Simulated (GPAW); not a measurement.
Computed C K edges (GPAW, LDA, excited-electron core hole (neutral cell), supercells with 5.6 to 7.3 Å between holes, Gaussian full width 0.9 eV up to 4 eV, rising linearly to 3.5 eV at 25 eV, without spin-orbit coupling) of these absorbers are given in random order:
A. Sc3OsC4 (Immm): 1 C at 1.45 Å, 1 Os at 2.20 Å and 5 Sc at 2.34 to 2.41 Å (7-fold, site symmetry m)
B. Ti3InC (Pm-3m): 6 Ti at 2.12 Å (octahedral, site symmetry m-3m)
C. TaC (Fm-3m): 6 Ta at 2.22 Å (octahedral, site symmetry m-3m)

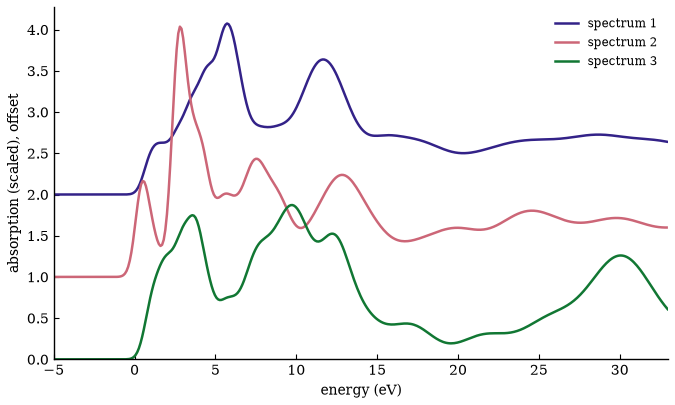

Energy from 278.8 eV of photon energy (total-energy differences, less 6.7 eV, the free-atom term for the hole's spin); mean of 1 over the first 20 eV. In the free atom LDA prices this hole about 3 eV below PBE, which is itself good to a few eV.

The database entry behind the starting cell differs from later determinations by our own check (0.1 to 0.3 % short, probably kX units), so it need not match the best structure at ambient conditions.

Which spectrum belongs to which crystal?

Spectrum 1 is A (rising edge 280.1 eV, maxima 5.0 eV (2.07) and 10.9 eV (1.64) above its zero). Spectrum 2 is B (rising edge 278.9 eV, maxima 0.5 eV (1.16), 2.8 eV (3.04) and 7.5 eV (1.43) above its zero). Spectrum 3 is C (rising edge 279.7 eV, maxima 2.9 eV (1.75) and 9.1 eV (1.87) above its zero). After the best relative shift (up to 4 eV allowed) the most alike pair, TaC (Fm-3m) and Sc3OsC4 (Immm), differs by 33 % r.m.s., the least alike, TaC (Fm-3m) and Ti3InC (Pm-3m), by 47 %. Between 0 and 20 eV on the axis shown, these two part most near 2.8 eV, where Ti3InC (Pm-3m) is higher by 1.5. The rising edges span 1.2 eV, lowest for Ti3InC (Pm-3m).

 Lifetime broadening is put in by hand, and intensities beyond about 20 eV depend on it. Meshes are coarse enough for small ripples in Sc3OsC4 (Immm). Some cells keep the holes under 6.5 Å apart, so shapes are probably not fully converged. The structures are entries of the Crystallography Open Database and the Materials Project (computed), used as given.

Wall times in the study that this comes from, which may hold more runs than are used here (GPAW, LDA), on shared hosts:

| run | formula | atoms | k-mesh | cutoff | spectrum's k-mesh | empty bands | core hole | hardware | wall time |
| --- | --- | --- | --- | --- | --- | --- | --- | --- | --- |
| SCF | TaC | 2 | 10×10×10 | 500 eV | – | – | – | 4 MPI ranks of Arm Neoverse V1 | 5.8 s |
| SCF | TaC | 26 | 4×4×4 | 500 eV | – | – | – | 4 MPI ranks of Arm Neoverse V1 | 14 min |
| core-level spectrum | TaC | 26 | 4×4×4 | 500 eV | 5×5×5 | 237 | XCH | 4 MPI ranks of Arm Neoverse V1 | 39 min |
| SCF | Ti3InC | 5 | 6×6×6 | 430 eV | – | – | – | 4 MPI ranks of Arm Neoverse V1 | 13 s |
| SCF | Ti3InC | 20 | 4×4×4 | 430 eV | – | – | – | 4 MPI ranks of Arm Neoverse V1 | 4.3 min |
| core-level spectrum | Ti3InC | 20 | 4×4×4 | 430 eV | 5×5×5 | 243 | XCH | 4 MPI ranks of Arm Neoverse V1 | 14 min |
| SCF | Sc3OsC4 | 8 | 8×8×8 | 430 eV | – | – | – | 4 MPI ranks of Intel Xeon Platinum 8488C (Sapphire Rapids) | 3 min |
| SCF | Sc3OsC4 | 16 | 4×3×4 | 430 eV | – | – | – | 4 MPI ranks of Intel Xeon Platinum 8488C (Sapphire Rapids) | 82 s |
| core-level spectrum | Sc3OsC4 | 16 | 4×3×4 | 430 eV | 4×4×4 | 152 | XCH | 4 MPI ranks of Intel Xeon Platinum 8488C (Sapphire Rapids) | 4.4 min |
| SCF | Sc3OsC4 | 16 | 3×3×3 | 430 eV | – | – | – | 4 MPI ranks of Intel Xeon Platinum 8488C (Sapphire Rapids) | 52 s |

[Hosts, paths, dates, database ids (printed as entryN), source tags and the programs' standing remarks are cut or masked in the printed files.]
